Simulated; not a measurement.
## Run report: SrPbH, geometry relaxation (part 1 of 3)

SrPbH (Cmcm, 6 atoms in the cell), computed with DFT PBE, scalar-relativistic, plane waves, PAW, no spin polarisation.

The structure derives from an entry of the Crystallography Open Database. It belongs to a series of runs on one base structure; here: 2 H put on empty site 1 of 1 host cells, relaxed. Figures and captions count atoms from 1; the log counts them from 0 in places.

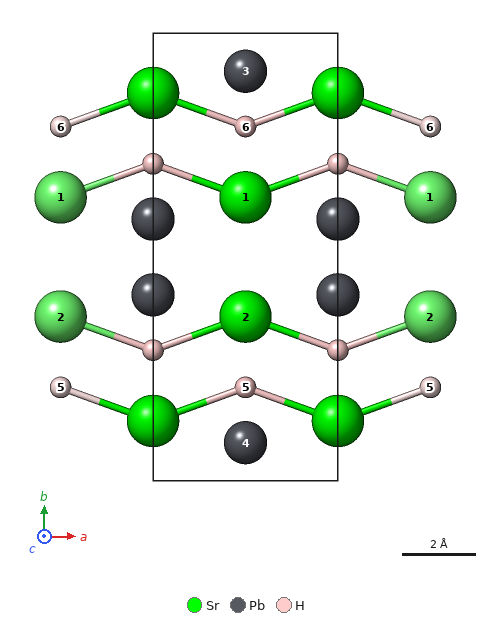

The structure as given in the input (ball-and-stick view of the cell 2 times as large as that of the calculation, set on its symmetry axes, along the c axis; neighbours outside the cell are drawn fainter; atoms are numbered from 1 in the order of the input).

## Input
```yaml
crystal:
  lattice:
    - [2.5622081719, -6.1968704168, 0.0]
    - [2.5622081719, 6.1968704168, 0.0]
    - [0.0, 0.0, 4.712572475]
  atoms:
    - { symbol: Sr, position: [0.8667360843, 0.1332639157, 0.25] }
    - { symbol: Sr, position: [0.1332639157, 0.8667360843, 0.75] }
    - { symbol: Pb, position: [0.5847236266, 0.4152763734, 0.25] }
    - { symbol: Pb, position: [0.4152763734, 0.5847236266, 0.75] }
    - { symbol: H, position: [0.2916666667, 0.7083333333, 0.25] }
    - { symbol: H, position: [0.7083333333, 0.2916666667, 0.75] }
basis:
  ecutwfc: 420
kpoints:
  mp_grid: { grid: [4, 4, 4] }
hamiltonian:
  xc: pbe
scf:
  occupations: { method: gaussian, width: 0.1 }
output:
  forces: true
  stress: true
  eigenvalues: true
relax:
  adjacent_minimum: "off"
  f_tol: 0.0325
  max_steps: 70
  cell: { stress_tol: 0.24 }
```

Command:
```bash
dft run input.yaml --threads 2 --pin off --max-ram 5120MiB --backend cpu --events-out ev --progress --plain --runs-dir out
```

## Output
```
Engine: dft, aarch64-unknown-linux-gnu
Pseudopotentials: kind: paw
Pseudopotential: Sr, paw, valence charge 10, recommended cutoff 420 eV (normal), Sr.paw
Pseudopotential: Pb, paw, valence charge 14, recommended cutoff 420 eV (normal), Pb.paw
Pseudopotential: H, paw, valence charge 1, recommended cutoff 420 eV (normal), H.paw
Functional definition: PBE
  parameter kappa = 0.804
  parameter beta = 0.06672455060314922
  exchange = pbe_x(kappa = kappa, mu = beta*pi^2/3)
  correlation = pbe_c(beta = beta)
Crystal: 6 atoms, lattice volume = 149.649 Å³
Basis set: ecut = 420 eV, 2931 PW (Γ), exchange–correlation on 90×90×64 points (8 copies of the dense FFT grid, shifted against one another)
Bands: 31, of which v1, the nominal top of the filled ones, is band 25 counted from 1 (24 counted from 0)
Symmetry: 8 space group operations
Space group: Cmcm (ITA 63), of the structure as read, at distance tolerance 5.3e-5 Å
k-points: 21 of 64
Non-local potential: Sr, projectors of the file, l = 0: 3, l = 1: 2, l = 2: 2
Non-local potential: Pb, projectors of the file, l = 0: 2, l = 1: 2, l = 2: 2, l = 3: 2
Non-local potential: H, projectors of the file, l = 0: 2, l = 1: 1
PAW form: soft (Blöchl's): semilocal exchange-correlation on the pseudo side does not see the compensation charge
PAW one-centre angular grid: Sr, 110 points (default); XC on 64 Gauss nodes
PAW one-centre angular grid: Pb, 590 points (default); XC on 64 Gauss nodes
PAW one-centre angular grid: H, 110 points (default); XC on 64 Gauss nodes
Initial density: superposition of atomic densities (neutral atoms: chi_scale 0, normalization atom), corrected by the library's trained network
Initial wavefunctions: pseudopotential atomic-orbital guess
Functional: x = pbe(κ = 0.804, μ = 0.2195149727645171), c = pbe(β = 0.06672455060314922)
SCF iter   1: F=—  HF=-30934.473112 eV  |F-HF|=—  |Δ(HF+E_count)|=         —  Δρ=2.65e-3  dr2=3.00e-2  ethr=1.77e-3  ⟨swp⟩=11.2  Hψ=4047  notcnv=0  defer=1
preconditioner: auto → Resta (q_TF=auto, 2.273 Å⁻¹)  ε∞=2.8  [insulator: Δε(μ)=0.121 eV  Ē_g=15.344 eV  σ=0.100 eV  W_gap=0.57  n_scr=26 (ndim 8)  ℏωp=20.6 eV  f_vac=0.000  D(μ)=2.37/eV (n_scr^D=12)  ε∞_Penn≈2.8]
SCF iter   2: F=—  HF=-30934.466860 eV  |F-HF|=—  |Δ(HF+E_count)|=   6.25e-3  Δρ=9.17e-4  dr2=1.78e-3  ethr=5.99e-5  ⟨swp⟩=2.6  Hψ=1216  notcnv=0  defer=2
SCF iter   3: F=—  HF=-30934.466989 eV  |F-HF|=—  |Δ(HF+E_count)|=   1.29e-4  Δρ=4.22e-4  dr2=2.26e-4  ethr=3.56e-6  ⟨swp⟩=2.0  Hψ=734  notcnv=0  defer=2
SCF iter   4: F=—  HF=-30934.467102 eV  |F-HF|=—  |Δ(HF+E_count)|=   1.13e-4  Δρ=7.08e-5  dr2=9.34e-6  ethr=4.51e-7  ⟨swp⟩=2.1  Hψ=808  notcnv=0  defer=2
SCF iter   5: F=—  HF=-30934.467093 eV  |F-HF|=—  |Δ(HF+E_count)|=   9.00e-6  Δρ=2.16e-5  dr2=6.60e-7  ethr=1.87e-8  ⟨swp⟩=2.6  Hψ=1092  notcnv=0  defer=2
SCF iter   6: F=-30934.467093 eV  HF=-30934.467093 eV  |F-HF|=9.74e-9  |Δ(HF+E_count)|=   4.34e-7  Δρ=4.35e-6  dr2=2.75e-8  ethr=2.00e-10  ⟨swp⟩=12.0  Hψ=3950  notcnv=0
SCF 1 converged in 6 iterations: F = -30934.467093 eV  dr2 = 2.75e-8
  greatest PAW one-centre occupation: 0.986 electrons in one spin orbital (limit 2), on the Sr atom at site 1 (counted from 0), in its partial waves of l = 0
relax step   1: F+E_penalty+E_count = -30934.46709305 eV  Δ(F+E_penalty+E_count) = +0.000e0 eV  max|allowed force component| = 7.444e-1 eV/Å  Δτ_max = 0.0000 Å  P = -1.242 GPa  Ω = 149.649 Å³  (6 SCF iters, dr2 threshold 1.00e-7 eV, accepted)
Crystal: 6 atoms, lattice volume = 147.592 Å³
Basis set: ecut = 420 eV, 2899 PW (Γ), exchange–correlation on 90×90×64 points (8 copies of the dense FFT grid, shifted against one another)
Initial density: handed on by an earlier stage of this run
Initial wavefunctions: those handed on with the density
iter 1 solved again at ethr=1.26e-3 eV; its pass at ethr=3.10e-3 eV (dr2=6.31e-1 eV) is discarded
SCF iter   1: F=—  HF=-30934.895639 eV  |F-HF|=—  |Δ(HF+E_count)|=         —  Δρ=1.06e-2  dr2=6.15e-1  ethr=1.26e-3  ⟨swp⟩=1.1  Hψ=4261  notcnv=0
preconditioner: auto → Kerker (q_TF=auto, 2.278 Å⁻¹)  [metal: Δε(μ)=0.052 eV  Ē_g=15.376 eV  σ=0.100 eV  W_gap=0.28  n_scr=26 (ndim 8)  ℏωp=20.7 eV  f_vac=0.000  D(μ)=2.99/eV (n_scr^D=20)]
SCF iter   2: F=—  HF=-30934.807373 eV  |F-HF|=—  |Δ(HF+E_count)|=   8.83e-2  Δρ=6.22e-3  dr2=2.77e-1  ethr=1.23e-3  ⟨swp⟩=1.2  Hψ=656  notcnv=0
SCF iter   3: F=—  HF=-30934.733346 eV  |F-HF|=—  |Δ(HF+E_count)|=   7.40e-2  Δρ=1.78e-3  dr2=1.86e-2  ethr=5.54e-4  ⟨swp⟩=3.4  Hψ=1327  notcnv=0
SCF iter   4: F=—  HF=-30934.728823 eV  |F-HF|=—  |Δ(HF+E_count)|=   4.52e-3  Δρ=6.56e-4  dr2=1.19e-3  ethr=3.72e-5  ⟨swp⟩=2.0  Hψ=971  notcnv=0  defer=1
SCF iter   5: F=—  HF=-30934.728895 eV  |F-HF|=—  |Δ(HF+E_count)|=   7.20e-5  Δρ=1.87e-4  dr2=7.80e-5  ethr=2.38e-6  ⟨swp⟩=2.4  Hψ=1112  notcnv=0  defer=1
SCF iter   6: F=—  HF=-30934.728934 eV  |F-HF|=—  |Δ(HF+E_count)|=   3.85e-5  Δρ=4.79e-5  dr2=5.02e-6  ethr=1.56e-7  ⟨swp⟩=2.1  Hψ=1054  notcnv=0  defer=1
SCF iter   7: F=-30934.728937 eV  HF=-30934.728937 eV  |F-HF|=3.63e-8  |Δ(HF+E_count)|=   3.46e-6  Δρ=1.26e-5  dr2=4.07e-7  ethr=1.20e-9  ⟨swp⟩=12.7  Hψ=3957  notcnv=0
SCF 2 converged in 7 iterations: F = -30934.728937 eV  dr2 = 4.07e-7
relax step   2: F+E_penalty+E_count = -30934.72893744 eV  Δ(F+E_penalty+E_count) = -2.618e-1 eV  max|allowed force component| = 4.991e-1 eV/Å  Δτ_max = 0.1950 Å  P = -0.708 GPa  Ω = 147.592 Å³  energy of the carried Pulay correction = +4.144e-4 eV  (7 SCF iters, dr2 threshold 6.00e-7 eV, accepted)
Crystal: 6 atoms, lattice volume = 141.429 Å³
Basis set: ecut = 420 eV, 2779 PW (Γ), exchange–correlation on 90×90×64 points (8 copies of the dense FFT grid, shifted against one another)
iter 1 solved again at ethr=2.63e-3 eV; its pass at ethr=3.10e-3 eV (dr2=1.32e0 eV) is discarded
SCF iter   1: F=—  HF=-30935.323056 eV  |F-HF|=—  |Δ(HF+E_count)|=         —  Δρ=1.77e-2  dr2=1.32e0  ethr=2.63e-3  ⟨swp⟩=1.0  Hψ=4410  notcnv=0
preconditioner: auto → Kerker (q_TF=auto, 2.294 Å⁻¹)  [metal: Δε(μ)=0.052 eV  Ē_g=15.466 eV  σ=0.100 eV  W_gap=0.27  n_scr=26 (ndim 8)  ℏωp=21.2 eV  f_vac=0.000  D(μ)=1.66/eV (n_scr^D=8)]
SCF iter   2: F=—  HF=-30935.123311 eV  |F-HF|=—  |Δ(HF+E_count)|=   2.00e-1  Δρ=1.02e-2  dr2=5.92e-1  ethr=2.63e-3  ⟨swp⟩=1.8  Hψ=679  notcnv=0
SCF iter   3: F=—  HF=-30934.965642 eV  |F-HF|=—  |Δ(HF+E_count)|=   1.58e-1  Δρ=2.74e-3  dr2=4.44e-2  ethr=1.18e-3  ⟨swp⟩=3.3  Hψ=1131  notcnv=0  defer=27
SCF iter   4: F=—  HF=-30934.954906 eV  |F-HF|=—  |Δ(HF+E_count)|=   1.07e-2  Δρ=1.00e-3  dr2=4.12e-3  ethr=8.88e-5  ⟨swp⟩=2.0  Hψ=744  notcnv=0  defer=27
SCF iter   5: F=—  HF=-30934.954634 eV  |F-HF|=—  |Δ(HF+E_count)|=   2.72e-4  Δρ=3.16e-4  dr2=2.33e-4  ethr=8.24e-6  ⟨swp⟩=2.3  Hψ=1021  notcnv=0  defer=27
SCF iter   6: F=—  HF=-30934.954691 eV  |F-HF|=—  |Δ(HF+E_count)|=   5.71e-5  Δρ=9.85e-5  dr2=2.18e-5  ethr=4.66e-7  ⟨swp⟩=2.2  Hψ=987  notcnv=0  defer=27
SCF iter   7: F=—  HF=-30934.954700 eV  |F-HF|=—  |Δ(HF+E_count)|=   8.72e-6  Δρ=2.84e-5  dr2=1.94e-6  ethr=4.37e-8  ⟨swp⟩=2.5  Hψ=1062  notcnv=0  defer=27
SCF iter   8: F=-30934.954700 eV  HF=-30934.954700 eV  |F-HF|=1.04e-8  |Δ(HF+E_count)|=   3.02e-7  Δρ=1.07e-5  dr2=2.39e-7  ethr=1.20e-9  ⟨swp⟩=13.6  Hψ=3739  notcnv=0
SCF 3 converged in 8 iterations: F = -30934.954700 eV  dr2 = 2.39e-7
relax step   3: F+E_penalty+E_count = -30934.95470019 eV  Δ(F+E_penalty+E_count) = -2.258e-1 eV  max|allowed force component| = 4.980e-1 eV/Å  Δτ_max = 0.1925 Å  P = +2.290 GPa  Ω = 141.429 Å³  energy of the carried Pulay correction = +1.691e-3 eV  (8 SCF iters, dr2 threshold 6.00e-7 eV, accepted)
Crystal: 6 atoms, lattice volume = 143.626 Å³
Basis set: ecut = 420 eV, 2777 PW (Γ), exchange–correlation on 90×90×64 points (8 copies of the dense FFT grid, shifted against one another)
iter 1 solved again at ethr=2.85e-4 eV; its pass at ethr=3.10e-3 eV (dr2=1.43e-1 eV) is discarded
SCF iter   1: F=—  HF=-30935.290742 eV  |F-HF|=—  |Δ(HF+E_count)|=         —  Δρ=8.74e-3  dr2=1.38e-1  ethr=2.85e-4  ⟨swp⟩=1.0  Hψ=4338  notcnv=0
preconditioner: auto → Kerker (q_TF=auto, 2.288 Å⁻¹)  [metal: Δε(μ)=0.037 eV  Ē_g=15.586 eV  σ=0.100 eV  W_gap=0.21  n_scr=26 (ndim 8)  ℏωp=21.0 eV  f_vac=0.000  D(μ)=1.37/eV (n_scr^D=2)]
SCF iter   2: F=—  HF=-30935.270438 eV  |F-HF|=—  |Δ(HF+E_count)|=   2.03e-2  Δρ=5.20e-3  dr2=5.98e-2  ethr=2.76e-4  ⟨swp⟩=1.0  Hψ=651  notcnv=0
SCF iter   3: F=—  HF=-30935.254050 eV  |F-HF|=—  |Δ(HF+E_count)|=   1.64e-2  Δρ=8.83e-4  dr2=2.53e-3  ethr=1.20e-4  ⟨swp⟩=2.0  Hψ=751  notcnv=0
SCF iter   4: F=—  HF=-30935.253953 eV  |F-HF|=—  |Δ(HF+E_count)|=   9.73e-5  Δρ=3.09e-4  dr2=2.79e-4  ethr=5.06e-6  ⟨swp⟩=2.0  Hψ=1126  notcnv=0
SCF iter   5: F=—  HF=-30935.253938 eV  |F-HF|=—  |Δ(HF+E_count)|=   1.44e-5  Δρ=1.04e-4  dr2=4.24e-5  ethr=5.59e-7  ⟨swp⟩=2.0  Hψ=755  notcnv=0
SCF iter   6: F=—  HF=-30935.253935 eV  |F-HF|=—  |Δ(HF+E_count)|=   2.84e-6  Δρ=3.54e-5  dr2=5.23e-6  ethr=8.48e-8  ⟨swp⟩=2.0  Hψ=1131  notcnv=0
SCF iter   7: F=-30935.253935 eV  HF=-30935.253935 eV  |F-HF|=1.35e-7  |Δ(HF+E_count)|=   4.14e-7  Δρ=1.22e-5  dr2=5.14e-7  ethr=1.20e-9  ⟨swp⟩=7.9  Hψ=3670  notcnv=0
SCF 4 converged in 7 iterations: F = -30935.253935 eV  dr2 = 5.14e-7
relax step   4: F+E_penalty+E_count = -30935.25393492 eV  Δ(F+E_penalty+E_count) = -2.992e-1 eV  max|allowed force component| = 2.822e-1 eV/Å  Δτ_max = 0.1937 Å  P = +1.599 GPa  Ω = 143.626 Å³  energy of the carried Pulay correction = +1.230e-3 eV  (7 SCF iters, dr2 threshold 6.00e-7 eV, accepted)
Crystal: 6 atoms, lattice volume = 148.090 Å³
iter 1 solved again at ethr=2.39e-4 eV; its pass at ethr=3.10e-3 eV (dr2=1.20e-1 eV) is discarded
SCF iter   1: F=—  HF=-30935.474923 eV  |F-HF|=—  |Δ(HF+E_count)|=         —  Δρ=7.67e-3  dr2=1.19e-1  ethr=2.39e-4  ⟨swp⟩=1.2  Hψ=4340  notcnv=0
preconditioner: auto → Kerker (q_TF=auto, 2.277 Å⁻¹)  [metal: Δε(μ)=0.067 eV  Ē_g=15.560 eV  σ=0.100 eV  W_gap=0.35  n_scr=26 (ndim 8)  ℏωp=20.7 eV  f_vac=0.000  D(μ)=1.78/eV (n_scr^D=8)]
SCF iter   2: F=—  HF=-30935.458985 eV  |F-HF|=—  |Δ(HF+E_count)|=   1.59e-2  Δρ=4.75e-3  dr2=5.67e-2  ethr=2.39e-4  ⟨swp⟩=1.0  Hψ=652  notcnv=0
SCF iter   3: F=—  HF=-30935.444340 eV  |F-HF|=—  |Δ(HF+E_count)|=   1.46e-2  Δρ=8.38e-4  dr2=3.36e-3  ethr=1.13e-4  ⟨swp⟩=2.0  Hψ=748  notcnv=0
SCF iter   4: F=—  HF=-30935.443983 eV  |F-HF|=—  |Δ(HF+E_count)|=   3.57e-4  Δρ=3.34e-4  dr2=5.67e-4  ethr=6.72e-6  ⟨swp⟩=2.0  Hψ=749  notcnv=0
SCF iter   5: F=—  HF=-30935.443870 eV  |F-HF|=—  |Δ(HF+E_count)|=   1.12e-4  Δρ=1.15e-4  dr2=5.06e-5  ethr=1.13e-6  ⟨swp⟩=2.0  Hψ=818  notcnv=0
SCF iter   6: F=—  HF=-30935.443870 eV  |F-HF|=—  |Δ(HF+E_count)|=   5.66e-7  Δρ=3.37e-5  dr2=3.61e-6  ethr=1.01e-7  ⟨swp⟩=2.0  Hψ=776  notcnv=0
SCF iter   7: F=-30935.443870 eV  HF=-30935.443870 eV  |F-HF|=7.17e-8  |Δ(HF+E_count)|=   8.29e-7  Δρ=1.08e-5  dr2=2.10e-7  ethr=1.20e-9  ⟨swp⟩=10.7  Hψ=3856  notcnv=0
the search or the solves at the SCF's close seem to have found levels that the self-consistency loop had missed (the run counts 1). By its estimate they hold under 1e-12 electrons; where the run keeps them, the occupations were computed again with them
SCF 5 converged in 7 iterations: F = -30935.443870 eV  dr2 = 2.10e-7
relax step   5: F+E_penalty+E_count = -30935.44387048 eV  Δ(F+E_penalty+E_count) = -1.899e-1 eV  max|allowed force component| = 2.020e-1 eV/Å  Δτ_max = 0.1895 Å  P = -0.031 GPa  Ω = 148.090 Å³  energy of the carried Pulay correction = +3.135e-4 eV  (7 SCF iters, dr2 threshold 6.00e-7 eV, accepted)
Crystal: 6 atoms, lattice volume = 148.985 Å³
Basis set: ecut = 420 eV, 2923 PW (Γ), exchange–correlation on 90×90×64 points (8 copies of the dense FFT grid, shifted against one another)
iter 1 solved again at ethr=1.08e-4 eV; its pass at ethr=3.10e-3 eV (dr2=5.39e-2 eV) is discarded
SCF iter   1: F=—  HF=-30935.558819 eV  |F-HF|=—  |Δ(HF+E_count)|=         —  Δρ=4.69e-3  dr2=5.48e-2  ethr=1.08e-4  ⟨swp⟩=1.3  Hψ=4346  notcnv=0
preconditioner: auto → Kerker (q_TF=auto, 2.274 Å⁻¹)  [metal: Δε(μ)=0.023 eV  Ē_g=15.485 eV  σ=0.100 eV  W_gap=0.13  n_scr=30 (ndim 8)  ℏωp=20.6 eV  f_vac=0.000  D(μ)=1.05/eV (n_scr^D=2)]
SCF iter   2: F=—  HF=-30935.551514 eV  |F-HF|=—  |Δ(HF+E_count)|=   7.31e-3  Δρ=2.77e-3  dr2=2.09e-2  ethr=1.08e-4  ⟨swp⟩=1.0  Hψ=651  notcnv=0
SCF iter   3: F=—  HF=-30935.548490 eV  |F-HF|=—  |Δ(HF+E_count)|=   3.02e-3  Δρ=5.96e-4  dr2=1.23e-3  ethr=4.18e-5  ⟨swp⟩=2.1  Hψ=947  notcnv=0
SCF iter   4: F=—  HF=-30935.548444 eV  |F-HF|=—  |Δ(HF+E_count)|=   4.62e-5  Δρ=1.74e-4  dr2=1.10e-4  ethr=2.46e-6  ⟨swp⟩=2.1  Hψ=791  notcnv=0
SCF iter   5: F=—  HF=-30935.548419 eV  |F-HF|=—  |Δ(HF+E_count)|=   2.50e-5  Δρ=4.86e-5  dr2=5.53e-6  ethr=2.21e-7  ⟨swp⟩=2.0  Hψ=795  notcnv=0
SCF iter   6: F=-30935.548420 eV  HF=-30935.548420 eV  |F-HF|=3.10e-8  |Δ(HF+E_count)|=   1.07e-6  Δρ=1.37e-5  dr2=4.11e-7  ethr=1.20e-9  ⟨swp⟩=10.0  Hψ=3825  notcnv=0
SCF 6 converged in 6 iterations: F = -30935.548420 eV  dr2 = 4.11e-7
relax step   6: F+E_penalty+E_count = -30935.54842035 eV  Δ(F+E_penalty+E_count) = -1.045e-1 eV  max|allowed force component| = 2.613e-1 eV/Å  Δτ_max = 0.0616 Å  P = -0.202 GPa  Ω = 148.985 Å³  energy of the carried Pulay correction = +1.331e-4 eV  (6 SCF iters, dr2 threshold 6.00e-7 eV, accepted)
Crystal: 6 atoms, lattice volume = 147.722 Å³
Basis set: ecut = 420 eV, 2889 PW (Γ), exchange–correlation on 90×90×64 points (8 copies of the dense FFT grid, shifted against one another)
iter 1 solved again at ethr=1.12e-4 eV; its pass at ethr=3.10e-3 eV (dr2=5.59e-2 eV) is discarded
```

Run time: the PBE cell relaxation behind this (6 atoms in its input) needed 52 s of wall time on 2 threads of Arm Neoverse V1, with a peak memory of 0.46 GiB. The machine was shared, so the time is rough. The program was a development build.
